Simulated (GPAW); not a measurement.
# CaCd2P2 (P-3m1): changed settings of a GW run in GPAW

Aim: change inputs of a GW run on CaCd2P2 (P-3m1) and see what moves.

Calculated with GPAW 26.7.0; LDA and many-body steps on it, plane waves.

## Step 1: The structure

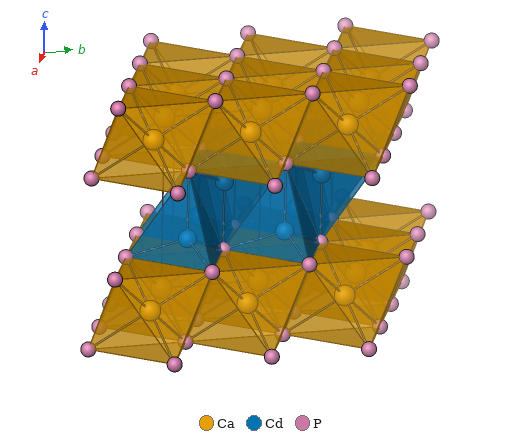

The starting structure, seen slightly off an axis (calcium orange, cadmium blue, phosphorus pink). 2×2×1 cells are drawn. Some periodic images of atoms are drawn too.

As a file:

```
Ca Cd P
1.0
     4.27700    0.00000    0.00000
    -2.13850    3.70399    0.00000
     0.00000    0.00000    7.03100
Ca Cd P
1 2 2
Cartesian
  0.0000 0.0000 0.0000
  0.0000 2.4693 4.4780
  2.1385 1.2347 2.5530
  0.0000 2.4693 1.6910
  2.1385 1.2347 5.3400
```

The cell and positions come from the Crystallography Open Database and are kept as given unless a step says otherwise.

## Step 2: Base

This step: GPAW 26.7.0; G0W0 on LDA, plane waves, PAW.

Now the one-shot GW correction: screening in the RPA, then the self-energy of the levels asked for.

run.py

```python
import json
import numpy as np
from gpaw.mpi import world
from gpaw.response.g0w0 import G0W0

gw = G0W0('full.gpw',
    filename='gw',
    kpts=[0],
    bands=(20, 24),
    ecut=39,
    nbands=61,
    integrate_gamma='WS',
    ppa=True)
gw.calculate()
res = {mode: {k: v for k, v in r.items() if k != 'sigma_eskwn'}
       for mode, r in gw.all_results.items()}

if world.rank == 0:
    with open('result.json', 'w') as f:
        json.dump(res, f, default=lambda x: x.tolist())
```

Command:

```
> mpirun -n 4 gpaw python run.py
```

Numbers of over 12 decimals in the logs are rounded to 6 here.

Output:

```text
Using integrator: PointIntegrator
FrequencyGridDescriptor(from 0.000+0.000j to 0.000+27.211j eV, 2 points)
Nonperiodic BCs:  [False False False]
Using integrator: PointIntegrator
FrequencyGridDescriptor(from 0.000+0.000j to 0.000+27.211j eV, 2 points)
Nonperiodic BCs:  [False False False]
  ___  _ _ _
 |   || | | |
 | | || | | |
 |__ ||_____|
 |___|

BZ k-points: Symmetries present (total): 12

  [... matrices ...]
18 k-points: 3 x 3 x 2 Monkhorst-Pack grid + [0.000000,0.000000,1/4]
6 k-points in the irreducible part of the Brillouin zone
       k-points in crystal coordinates                weights
   0:     0.00000000    0.00000000    0.00000000          1/18
   1:     0.00000000    0.00000000    0.50000000          1/18
   2:     0.33333333    0.00000000    0.00000000          6/18
   3:     0.33333333    0.00000000    0.50000000          6/18
   4:     0.33333333    0.33333333    0.00000000          2/18
   5:     0.33333333    0.33333333    0.50000000          2/18

Distributing spins, k-points and bands (1 x 1 x 4) over 4 processes
Number of blocks: 1

Quasi particle states:
k-points (IBZ indices): [0]
Band range: (20, 24)
  [... matrices ...]
Computational parameters:
Plane wave cut-off: 39 eV
Number of bands: 61
Coulomb cutoff: None
Broadening: 0.1 eV

fxc modes: GW
Kernel: RPA
Using Godby-Needs plasmon-pole approximation:
  Fitting energy: i*E0, E0 = 1.000 Hartree
Summing all q:

Calculating screened Coulomb potential
No Coulomb truncation
FrequencyGridDescriptor(from 0.000+0.000j to 0.000+27.211j eV, 2 points)
Removing empty qpoint cache files...

Calculating chi0 body with:
    Ground state adapter containing:
    Number of spins: 1
    Number of kpoints: 18
    Number of irreducible kpoints: 6
    Number of completely occupied states: 22
    Number of partially occupied states: 22
    Occupied states memory: 5.181427 M / cpu

    Linear response parametrization:
    q_c: [0.0, 0.0, 0.0]
    Number of frequency points: 2
    Planewave cutoff: 39.0
    Number of bands: 61
    Number of planewaves: 67
    Broadening (eta): 1e-06
    comm.size: 4
    kncomm.size: 4
    blockcomm.size: 1

    Memory estimate of potentially large arrays:
        chi0_wGG: 0.136993 M / cpu
Integrating chi0 body.

Symmetries of q_c:
    Direct symmetries (Uq -> q): 12
    Indirect symmetries (TUq -> q): 0
In total 12 allowed symmetries.

  [... matrices ...]
6 groups of equivalent kpoints. 66.666667% reduction.

Integral kind: response function
Integrating chi0 head and wings.

Symmetries of q_c:
    Direct symmetries (Uq -> q): 12
    Indirect symmetries (TUq -> q): 0
In total 12 allowed symmetries.

  [... matrices ...]
6 groups of equivalent kpoints. 66.666667% reduction.

Integral kind: response function wings

Calculating chi0 body with:
    Ground state adapter containing:
    Number of spins: 1
    Number of kpoints: 18
    Number of irreducible kpoints: 6
    Number of completely occupied states: 22
    Number of partially occupied states: 22
    Occupied states memory: 5.181427 M / cpu

[... the further q-points ...]

Results:
f:      Occupation numbers
eps:     KS-eigenvalues [eV]
vxc:     KS vxc [eV]
exx:     Exact exchange [eV]
sigma:   Self-energies [eV]
dsigma:  Self-energy derivatives
Z:       Renormalization factors
qp:      QP-energies [eV]

k-point 0 (0): (0.000, 0.000, 0.000)                GW
band       f     eps     vxc     exx   sigma  dsigma       Z      qp
                                                                   GW
  20   1.000   5.822 -15.797 -17.378   2.147  -0.279   0.782   6.265
  21   1.000   5.822 -15.797 -17.378   2.147  -0.279   0.782   6.265
  22   0.000   6.500 -13.266  -8.747  -3.151  -0.257   0.795   7.588
  23   0.000   6.798 -14.603 -10.104  -2.907  -0.257   0.796   8.065
```

It took 11 s on 4 MPI ranks of Arm Neoverse V1, shared host; peak memory 1.3 GiB.

Numbers from this step:

```yaml
g0w0_gap_on_the_points_computed: 1.323 eV
least_direct_g0w0_gap_on_the_computed_points: 1.323 eV
z_at_the_valence_top: 0.7819
z_at_the_conduction_bottom: 0.7953
starting_gap_on_the_mesh: 0.6782 eV
k_of_the_valence_top: 0, 0, 0
k_of_the_conduction_bottom: 0, 0, 0
```

The gap on the mesh goes from 0.68 eV to 1.32 eV, a correction of +0.64 eV.

## Step 3: Treatment of q = 0

run.py: that of step 2 with these lines changed.

```diff
@@ -9,5 +9,5 @@
     bands=(20, 24),
-    ecut=39,
-    nbands=61,
-    integrate_gamma='WS',
+    ecut=52,
+    nbands=94,
+    integrate_gamma='sphere',
     ppa=True)
```

Command:

```
> mpirun -n 4 gpaw python run.py
```

Output:

```text
Using integrator: PointIntegrator
FrequencyGridDescriptor(from 0.000+0.000j to 0.000+27.211j eV, 2 points)
Nonperiodic BCs:  [False False False]
Using integrator: PointIntegrator
FrequencyGridDescriptor(from 0.000+0.000j to 0.000+27.211j eV, 2 points)
Nonperiodic BCs:  [False False False]
  ___  _ _ _
 |   || | | |
 | | || | | |
 |__ ||_____|
 |___|

BZ k-points: Symmetries present (total): 12

  [... matrices ...]
18 k-points: 3 x 3 x 2 Monkhorst-Pack grid + [0.000000,0.000000,1/4]
6 k-points in the irreducible part of the Brillouin zone
       k-points in crystal coordinates                weights
   0:     0.00000000    0.00000000    0.00000000          1/18
   1:     0.00000000    0.00000000    0.50000000          1/18
   2:     0.33333333    0.00000000    0.00000000          6/18
   3:     0.33333333    0.00000000    0.50000000          6/18
   4:     0.33333333    0.33333333    0.00000000          2/18
   5:     0.33333333    0.33333333    0.50000000          2/18

Distributing spins, k-points and bands (1 x 1 x 4) over 4 processes
Number of blocks: 1

Quasi particle states:
k-points (IBZ indices): [0]
Band range: (20, 24)
  [... matrices ...]
Computational parameters:
Plane wave cut-off: 52 eV
Number of bands: 94
Coulomb cutoff: None
Broadening: 0.1 eV

fxc modes: GW
Kernel: RPA
Using Godby-Needs plasmon-pole approximation:
  Fitting energy: i*E0, E0 = 1.000 Hartree
Summing all q:

Calculating screened Coulomb potential
No Coulomb truncation
FrequencyGridDescriptor(from 0.000+0.000j to 0.000+27.211j eV, 2 points)
Removing empty qpoint cache files...

Calculating chi0 body with:
    Ground state adapter containing:
    Number of spins: 1
    Number of kpoints: 18
    Number of irreducible kpoints: 6
    Number of completely occupied states: 22
    Number of partially occupied states: 22
    Occupied states memory: 5.181427 M / cpu

    Linear response parametrization:
    q_c: [0.0, 0.0, 0.0]
    Number of frequency points: 2
    Planewave cutoff: 52.0
    Number of bands: 94
    Number of planewaves: 99
    Broadening (eta): 1e-06
    comm.size: 4
    kncomm.size: 4
    blockcomm.size: 1

    Memory estimate of potentially large arrays:
        chi0_wGG: 0.299103 M / cpu
Integrating chi0 body.

Symmetries of q_c:
    Direct symmetries (Uq -> q): 12
    Indirect symmetries (TUq -> q): 0
In total 12 allowed symmetries.

  [... matrices ...]
6 groups of equivalent kpoints. 66.666667% reduction.

Integral kind: response function
Integrating chi0 head and wings.

Symmetries of q_c:
    Direct symmetries (Uq -> q): 12
    Indirect symmetries (TUq -> q): 0
In total 12 allowed symmetries.

  [... matrices ...]
6 groups of equivalent kpoints. 66.666667% reduction.

Integral kind: response function wings

Calculating chi0 body with:
    Ground state adapter containing:
    Number of spins: 1
    Number of kpoints: 18
    Number of irreducible kpoints: 6
    Number of completely occupied states: 22
    Number of partially occupied states: 22
    Occupied states memory: 5.181427 M / cpu

[... the further q-points ...]

Results:
f:      Occupation numbers
eps:     KS-eigenvalues [eV]
vxc:     KS vxc [eV]
exx:     Exact exchange [eV]
sigma:   Self-energies [eV]
dsigma:  Self-energy derivatives
Z:       Renormalization factors
qp:      QP-energies [eV]

k-point 0 (0): (0.000, 0.000, 0.000)                GW
band       f     eps     vxc     exx   sigma  dsigma       Z      qp
                                                                   GW
  20   1.000   5.822 -15.797 -17.378   1.809  -0.277   0.783   6.001
  21   1.000   5.822 -15.797 -17.378   1.809  -0.277   0.783   6.001
  22   0.000   6.500 -13.266  -8.747  -3.440  -0.256   0.796   7.360
  23   0.000   6.798 -14.603 -10.104  -3.243  -0.256   0.796   7.798
```

Run time: 15 s. Hardware: 4 MPI ranks; peak memory 1.3 GiB; 61 s of CPU time.

This step gave:

```yaml
g0w0_gap_on_the_points_computed: 1.359 eV
least_direct_g0w0_gap_on_the_computed_points: 1.359 eV
z_at_the_valence_top: 0.7830
z_at_the_conduction_bottom: 0.7965
starting_gap_on_the_mesh: 0.6782 eV
k_of_the_valence_top: 0, 0, 0
k_of_the_conduction_bottom: 0, 0, 0
```

Against G0W0 in GPAW (3×3×2 mesh, 61 bands, screening to 39 eV, Godby-Needs plasmon pole), the gap moves by +0.036 eV.

## Step 4: Point outside the list

run.py: that of step 3 with these lines changed.

```diff
@@ -7,3 +7,3 @@
     filename='gw',
-    kpts=[0],
+    kpts=[11],
     bands=(20, 24),
@@ -11,3 +11,3 @@
     nbands=94,
-    integrate_gamma='sphere',
+    integrate_gamma='WS',
     ppa=True)
```

Command:

```
> mpirun -n 4 gpaw python run.py
```

Output:

```text
Using integrator: PointIntegrator
FrequencyGridDescriptor(from 0.000+0.000j to 0.000+27.211j eV, 2 points)
Nonperiodic BCs:  [False False False]
Using integrator: PointIntegrator
FrequencyGridDescriptor(from 0.000+0.000j to 0.000+27.211j eV, 2 points)
Nonperiodic BCs:  [False False False]
  ___  _ _ _
 |   || | | |
 | | || | | |
 |__ ||_____|
 |___|

--- the script ended with ---
IndexError: index 11 is out of bounds for axis 0 with size 6
```

The job ended after 12 s (4 MPI ranks; peak memory 0.57 GiB).

The run stopped with an error after 12 s.

The program's words: IndexError: index 11 is out of bounds for axis 0 with size 6

The fault put into this input: point outside the list.

## Step 5: The runs together

Times are wall times on 4 MPI ranks of Arm Neoverse V1, shared host, good to a factor of about two.

| run | mesh | bands | screening cutoff (eV) | DFT gap (eV) | gap on the mesh (eV) | direct (eV) | time |
| --- | --- | --- | --- | --- | --- | --- | --- |
| base | 3×3×2 | 61 | 39 | 0.678 | 1.323 | 1.323 | 11 s |
| treatment of q = 0 | 3×3×2 | 94 | 52 | 0.678 | 1.359 | 1.359 | 15 s |

## Step 6: Results

| Item | Value |
| --- | --- |
| base | 1.323 eV |
| treatment of q = 0 | 1.359 eV |
| known limits | not at the basis limit; no spin-orbit coupling; coarse k mesh |

**Reading.** Treatment of q = 0: +0.036 eV against base (keys changed: ecut_chi, nbands and integrate_gamma; the shift is their joint effect). Bands and cutoff are finite, so the gap is not at the basis limit. The miss can reach some tenths of an eV and take either sign; the mesh is an error of its own. These stock PAW sets were not made for GW. In the G0W0 runs levels were corrected at 1 k point alone, so a gap called «on the mesh» is the least over those, and an edge elsewhere would be missed. The 3×3×2 mesh is coarse for this cell, which bears on the long-range parts of exchange and screening. The many-body steps are scalar-relativistic: spin-orbit coupling is not in them.

[Paths, hosts, dates, memory and timing lines, banners, echoed tables and standing remarks are left out of the program output.]

[Logs are printed without paths, hosts, clocks, repeated set-up lines and the standing remarks that a program may print on its own settings, such as how far it seeks lower states.]

[Runs of the session that timed out or met a known fault of the program may be left out.]

[Hosts, paths, dates, database ids (printed as entryN), source tags and the programs' standing remarks are cut or masked in the printed files.]
